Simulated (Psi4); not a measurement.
**N2 (nitrogen): CCSD/def2-TZVPPD**

Aim: the vertical ionisation energy of N2 (nitrogen) at CCSD/def2-TZVPPD, from 2 runs. 

The results are computed with Psi4 1.11.

**The experiment to reproduce.**

From NIST CCCBDB, for the gas: vertical ionisation energy 15.58 eV.

The results are compared with them further down.

### Step 1. The system as given

N2 has 2 atoms, charge 0, and is taken as a singlet. As SMILES, `N#N`. The shape is that of a PBE0-D4/def2-TZVP optimisation.

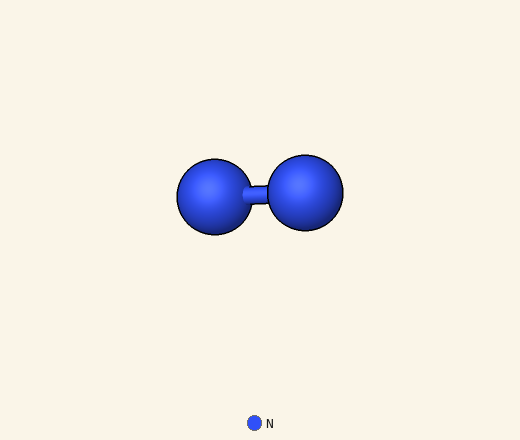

The structure, seen from a chosen angle (nitrogen blue).

### Step 2. The energy at CCSD/def2-TZVPPD

calc.py

```python
import psi4

psi4.set_memory('1600 MB')
psi4.set_num_threads(1)
psi4.core.set_output_file('output.dat', False)

mol = psi4.geometry("""
0 1
N      0.465500    -0.150300     0.239800
N     -0.465500     0.150300    -0.239800
symmetry c1
""")

psi4.set_options({
    'basis': 'def2-TZVPPD',
    'puream': True,
    'e_convergence': 1e-09,
    'd_convergence': 1e-08,
    'scf_type': 'pk',
    'num_frozen_docc': 2,
})

e, wfn = psi4.energy('ccsd', return_wfn=True)
print(f'total energy {e:.8f} hartree = {e * 27.211386:.5f} eV')
```

The run is started by

```console
python calc.py
```

output.dat, shortened:

```text
[...]
  Running in c1 symmetry.
[...]
  Nuclear repulsion =   23.798341769446306
[...]
  Multiplicity = 1
[...]
  Nalpha       = 7
  Nbeta        = 7
[...]
    Number of basis functions: 74
[...]
   @RHF iter   1:  -108.98348504601621   -8.87595e-01   1.54476e-03 ADIIS/DIIS
[...]
   @RHF iter   8:  -108.98987512004453   -3.43903e-12   2.90482e-09 DIIS
[...]
    Orbital Energies [Eh]
    ---------------------
    Doubly Occupied:
       1A    -15.681241     2A    -15.677533     3A     -1.477580
       4A     -0.776121     5A     -0.635148     6A     -0.617778
       7A     -0.617778
[...]
  @RHF Final Energy:  -108.98987512004453
   => Energetics <=
    Nuclear Repulsion Energy =             23.7983417694463064
    One-Electron Energy =                -194.6100730687853115
    Two-Electron Energy =                  61.8218561792944854
    Total Energy =                       -108.9898751200445304
[...]
 Multipole Moments:
 ------------------------------------------------------------------------------------
     Multipole            Electronic (a.u.)      Nuclear  (a.u.)        Total (a.u.)
 ------------------------------------------------------------------------------------
 L = 1.  Multiply by 2.5417464519 to convert [e a0] to [Debye]
 Dipole X            :         -0.0000000            0.0000000           -0.0000000
 Dipole Y            :         -0.0000000            0.0000000           -0.0000000
 Dipole Z            :         -0.0000000            0.0000000           -0.0000000
 Magnitude           :                                                    0.0000000
[...]
      * MP2 total energy                      = -109.361252697445465
[...]
      * CCSD total energy                     = -109.360367510349775
```

On the terminal:

```text
total energy -109.36036751 hartree = -2975.84717 eV
```

It took 9 s on 1 thread of Intel Xeon Platinum 8375C at 2.90GHz (Ice Lake), shared host; peak memory 0.51 GiB.

### Step 3. The doublet cation

n2.inp

```
memory 1.6 GB

molecule system {
  1 2
  N
  N 1 R2

  R2 = 1.089558
  symmetry c1
}

set basis def2-TZVPPD
set reference uhf
set puream true
set e_convergence 1e-09
set d_convergence 1e-08
set scf_type pk
set num_frozen_docc 2
set maxiter 200

result, w = energy('ccsd', return_wfn=True)
```

The run is started by

```console
psi4 -i n2.inp -o n2.out -n 1
```

n2.out, shortened:

```text
[...]
  Running in c1 symmetry.
[...]
  Nuclear repulsion =   23.798350636524169
[...]
  Multiplicity = 2
[...]
  Nalpha       = 7
  Nbeta        = 6
[...]
    Number of basis functions: 74
[...]
   @UHF iter   1:  -108.35562151975306   -2.59730e-01   3.93797e-03 ADIIS/DIIS
[...]
   @UHF iter  10:  -108.41395100386951   -6.39488e-13   1.70543e-09 DIIS
[...]
   @S^2 Observed:                7.668017756E-01
[...]
    Orbital Energies [Eh]
    ---------------------
    Alpha Occupied:
       1A    -16.184762     2A    -16.180839     3A     -1.941210
       4A     -1.268774     5A     -1.147656     6A     -1.046209
       7A     -1.046209
    Alpha Virtual:
       8A     -0.243889     9A     -0.243889    10A     -0.097209
      11A     -0.050801    12A      0.068581    13A      0.107895
      14A      0.107895    15A      0.110243    16A      0.110243
      17A      0.149814    18A      0.149814    19A      0.190910
      20A      0.281744    21A      0.281744    22A      0.295930
      23A      0.295930    24A      0.330561    25A      0.345582
[...]
  @UHF Final Energy:  -108.41395100386951
   => Energetics <=
    Nuclear Repulsion Energy =             23.7983506365241695
    One-Electron Energy =                -188.3175930089515191
    Two-Electron Energy =                  56.1052913685578432
    Total Energy =                       -108.4139510038695136
  UHF NO Occupations:
  HONO-2 :    5  A 1.9994842
  HONO-1 :    6  A 1.9924460
[...]
 Multipole Moments:
 ------------------------------------------------------------------------------------
     Multipole            Electronic (a.u.)      Nuclear  (a.u.)        Total (a.u.)
 ------------------------------------------------------------------------------------
 L = 1.  Multiply by 2.5417464519 to convert [e a0] to [Debye]
 Dipole X            :         -0.0000000            0.0000000           -0.0000000
 Dipole Y            :         -0.0000000            0.0000000           -0.0000000
 Dipole Z            :          0.0000000            0.0000000            0.0000000
 Magnitude           :                                                    0.0000000
[...]
      * MP2 total energy                      = -108.796993078420257
[...]
      * CCSD total energy                     = -108.785686371193577
[...]
```

Run time: 22 s. Hardware: 1 thread of Intel Xeon Platinum 8375C at 2.90GHz (Ice Lake), shared host; peak memory 0.53 GiB.

### Step 4. What came out

Level: CCSD/def2-TZVPPD, 2 core orbitals frozen.

| quantity | value |
| --- | --- |
| singlet N2: total energy | -109.36037 Eh |
| singlet N2: HOMO energy (Hartree–Fock orbitals) | -16.81 eV |
| singlet N2: LUMO energy (Hartree–Fock orbitals) | 3.43 eV |
| singlet N2: HOMO–LUMO gap (Hartree–Fock orbitals) | 20.24 eV |
| singlet N2: correlation energy (2 core orbitals frozen) | -370.5 mEh |
| singlet N2: T1 diagnostic | 0.013 |
| doublet cation: total energy | -108.78569 Eh |
| doublet cation: HOMO energy (Hartree–Fock orbitals) (highest over α and β) | -28.04 eV |
| doublet cation: LUMO energy (Hartree–Fock orbitals) (lowest over α and β) | -14.21 eV |
| doublet cation: correlation energy (2 core orbitals frozen) | -371.7 mEh |
| doublet cation: ⟨S²⟩ of the reference determinant | 0.767 |
| doublet cation: T1 diagnostic | 0.030 |
| vertical ionisation energy (to the doublet cation) | 15.638 eV |

What this shows: The vertical ionisation energy comes to 15.64 eV (361 kcal/mol). The measured vertical value is 15.58 eV (NIST CCCBDB): this level is 0.06 eV (0.4 %) too high.
